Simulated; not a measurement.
**Run report: MnV, single-point calculation**

System: MnV (Pm-3m, 2 atoms in the cell).
Method: DFT PBEsol, scalar-relativistic, plane waves, PAW, no spin polarisation.

The structure derives from an entry of the Crystallography Open Database. It belongs to a series of runs on one base structure; here: no spin polarisation. Figures and captions count atoms from 1; the log counts them from 0 in places.

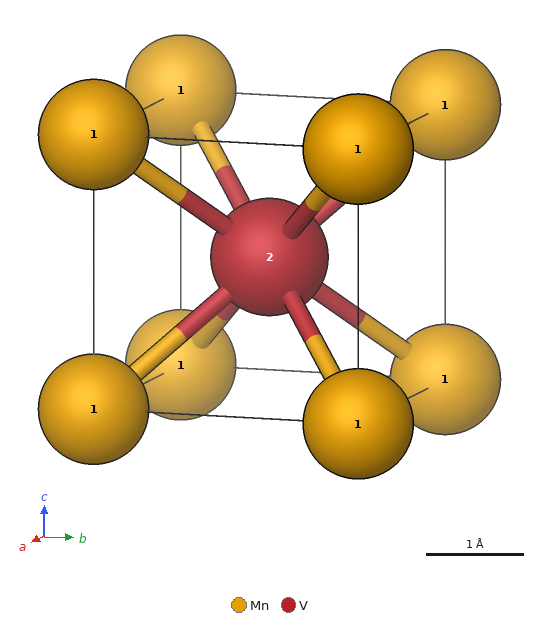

Fig. 1: The structure (ball-and-stick view of the cell of the calculation, seen slightly off an axis; atoms are numbered from 1 in the order of the input). An atom can appear more than once, as a periodic image.

Input file
```yaml
crystal:
  lattice:
    - [2.9, 0.0, 0.0]
    - [0.0, 2.9, 0.0]
    - [0.0, 0.0, 2.9]
  atoms:
    - { symbol: Mn, position: [0.0, 0.0, 0.0] }
    - { symbol: V, position: [0.5, 0.5, 0.5] }
basis:
  ecutwfc: 420
  ecutrho_ratio: 4
kpoints:
  mp_grid: { grid: [12, 12, 12] }
hamiltonian:
  xc: pbesol
scf:
  occupations: { method: gaussian, width: 0.05 }
output:
  forces: true
  stress: true
  eigenvalues: true
```

Hardware: 4 threads of AMD EPYC (Zen 3), 32 GiB of memory available, shared host.

Run as:
```bash
dft run input.yaml --threads 4 --pin off --max-ram 9216MiB --backend cpu --events-out ev --progress --plain --runs-dir out
```

What the program printed
```
Engine: dft, x86_64-unknown-linux-gnu
Pseudopotentials: kind: paw
Pseudopotential: Mn, paw, valence charge 15, recommended cutoff 420 eV (normal), Mn.paw
Pseudopotential: V, paw, valence charge 13, recommended cutoff 420 eV (normal), V.paw
Functional definition: PBEsol
  exchange = pbesol_x
  correlation = pbesol_c
Crystal: 2 atoms, lattice volume = 24.389 Å³
Basis set: ecut = 420 eV, 461 PW (Γ), exchange–correlation on 40×40×40 points (8 copies of the dense FFT grid, shifted against one another)
Bands: 18, of which v1, the nominal top of the filled ones, is band 14 counted from 1 (13 counted from 0)
Symmetry: 48 space group operations
Space group: Pm-3m (ITA 221), of the structure as read, at distance tolerance 2.9e-5 Å
k-points: 84 of 1728
Non-local potential: Mn, projectors of the file, l = 0: 3, l = 1: 2, l = 2: 3, l = 3: 1
Non-local potential: V, projectors of the file, l = 0: 3, l = 1: 2, l = 2: 3, l = 3: 1
PAW form: soft (Blöchl's): semilocal exchange-correlation on the pseudo side does not see the compensation charge
PAW frozen core: Mn, regenerated for the run's functional, and the local potential with it (the file was generated under x = pbe(κ = 0.804, μ = 0.2195149727645171), c = pbe(β = 0.06672455060314922))
PAW frozen core: V, regenerated for the run's functional, and the local potential with it (the file was generated under x = pbe(κ = 0.804, μ = 0.2195149727645171), c = pbe(β = 0.06672455060314922))
PAW one-centre angular grid: Mn, 590 points (default); XC on 64 Gauss nodes
PAW one-centre angular grid: V, 590 points (default); XC on 64 Gauss nodes
Initial density: superposition of atomic densities (neutral atoms: chi_scale 0, normalization atom), corrected by the library's trained network
Initial wavefunctions: pseudopotential atomic-orbital guess
Functional: x = pbesol(κ = 0.804, μ = 0.12345679012345678), c = pbesol(β = 0.046)
SCF iter   1: F=—  HF=-6754.618651 eV  |F-HF|=—  |Δ(HF+E_count)|=         —  Δρ=1.34e-2  dr2=2.71e-2  ethr=1.77e-3  ⟨swp⟩=3.8  Hψ=5472  notcnv=0
preconditioner: auto → none  [insulator: Δε(μ)=0.114 eV  Ē_g=3.610 eV  σ=0.050 eV  W_gap=0.89  n_scr=6 (ndim 8)  ℏωp=26.0 eV  f_vac=0.000  D(μ)=0.18/eV (n_scr^D=0)  ε∞_Penn≈53.1]
SCF iter   2: F=—  HF=-6754.612156 eV  |F-HF|=—  |Δ(HF+E_count)|=   6.49e-3  Δρ=5.52e-3  dr2=4.64e-3  ethr=9.69e-5  ⟨swp⟩=3.0  Hψ=3671  notcnv=0  defer=3
SCF iter   3: F=—  HF=-6754.611220 eV  |F-HF|=—  |Δ(HF+E_count)|=   9.36e-4  Δρ=1.94e-3  dr2=3.65e-4  ethr=1.66e-5  ⟨swp⟩=2.0  Hψ=2314  notcnv=0  defer=3
SCF iter   4: F=—  HF=-6754.611217 eV  |F-HF|=—  |Δ(HF+E_count)|=   3.25e-6  Δρ=6.19e-5  dr2=4.78e-7  ethr=1.30e-6  ⟨swp⟩=1.0  Hψ=1509  notcnv=0  defer=3
SCF iter   5: F=—  HF=-6754.611287 eV  |F-HF|=—  |Δ(HF+E_count)|=   7.05e-5  Δρ=9.89e-6  dr2=1.75e-8  ethr=1.71e-9  ⟨swp⟩=2.2  Hψ=2516  notcnv=0  defer=3
SCF iter   6: F=-6754.611287 eV  HF=-6754.611287 eV  |F-HF|=1.43e-10  |Δ(HF+E_count)|=  5.20e-10  Δρ=1.20e-6  dr2=2.28e-10  ethr=6.24e-11  ⟨swp⟩=2.3  Hψ=4736  notcnv=0
SCF 1 converged in 6 iterations: F = -6754.611287 eV  dr2 = 2.28e-10
  greatest PAW one-centre occupation: 1.000 electrons in one spin orbital (limit 2), on the Mn atom at site 0 (counted from 0), in its partial waves of l = 0
SCF converged after 6 iterations
Free energy (F): -6754.611287 eV
Harris-Foulkes:  -6754.611287 eV  (|F-HF|=1.43e-10)
Internal energy: -6754.610920 eV  (E = F + TS)
E sigma→0 (E₀):  -6754.611103 eV
Entropy (-TS):   -0.000367 eV (-0.184 meV/atom)
Fermi energy:    18.136946 eV
--- Per-component energies (eV) ---
  E_band       = -319.010089
  E_kinetic    = 643.890152
  E_local      = -2530.498942  (includes V_loc(G=0)·N_el)
  E_nonlocal   = 192.095419
  E_hartree    = 1088.253980
  E_xc         = -244.550293
  E_vxc        = -312.878967  (∫ρ·V_xc dr)
  E_paw        = -2352.249073  (= ΣΔE_a)
  E_vpaw       = -488.125763  (= ΣTr[D̂ρ^β])
  E_aug_tail   = 0.000265  (compensation charges beyond the density's cutoff)
  E_ewald      = -3551.871757
  E_core_change = 0.319329  (= ΣΔE_core)
  E_smearing   = -0.000367  (= −TS)
  E_closure    = -0.000000  (closes the sum)
  Σ components = -6754.611287   (vs F -6754.611287, Δ=0.00e0)
--- Forces (eV/Å), atoms counted from 1 ---
  atom   1  Mn    -0.00000000     0.00000000     0.00000000
  atom   2  V      0.00000000    -0.00000000    -0.00000000
  max |Σ_I F_I| component: 3.25e-29 eV/Å
--- Stress (GPa, compression-positive) ---
      -15.149044       0.000000       0.000000
       -0.000000     -15.149044       0.000000
        0.000000       0.000000     -15.149044
  P = ⅓ Tr σ = -15.1490 GPa (-151.490 kbar)
--- Band table (eV; the first three rows and the last of 84) ---
  k-point 0: bands = ["-60.6768", "-45.9020", "-29.5216", "-29.5216", "-29.5216", "-19.7209", "-19.7209", "-19.7209", "10.5172", "14.1872", "14.1872", "17.3558", "17.3558", "17.3558", "19.3533", "19.3533", "20.7951", "20.7951"]
  k-point 1: bands = ["-60.6762", "-45.9006", "-29.5269", "-29.5208", "-29.5208", "-19.7377", "-19.7204", "-19.7204", "10.6640", "14.2619", "14.2668", "17.3480", "17.3480", "17.4006", "19.2546", "19.3911", "20.5998", "20.5998"]
  k-point 2: bands = ["-60.6748", "-45.8969", "-29.5413", "-29.5186", "-29.5186", "-19.7834", "-19.7190", "-19.7190", "11.0927", "14.4796", "14.4829", "17.3332", "17.3332", "17.5313", "18.9674", "19.4955", "20.1143", "20.1143"]
  k-point 83: bands = ["-60.6539", "-45.8325", "-29.5881", "-29.5881", "-29.5881", "-19.9158", "-19.9158", "-19.9158", "16.0372", "16.0372", "16.0372", "16.0414", "16.0414", "16.0414", "18.9837", "18.9837", "20.5608", "20.5608"]
```

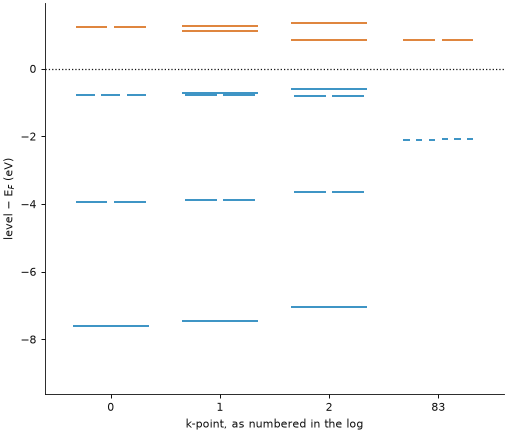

Fig. 2: Kohn–Sham levels near the Fermi level (dotted) at the few k-points that the log prints; levels within 0.02 eV of each other stand side by side. The system is metallic on the full mesh.

Key numbers

| quantity | value |
| --- | --- |
| outcome | converged |
| space group (tolerance 0.01 Å) | Pm-3m (221) |
| electrons treated | 28 |
| free energy | −6754.6113 eV |
| Fermi energy | 18.137 eV |
| gap on the k-point mesh | none (metallic) |
| pressure | −15.15 GPa |
| largest force (length of the vector) | under 0.001 eV/Å |
| wall time | 0.67 s (CPU time 1.9 s) |
| peak memory | 0.4 GiB |

Remarks

The run has no spin polarisation, so a magnetic state may lie lower. The cell is under a tension of 15.1 GPa at this level, so it is not at its equilibrium volume.
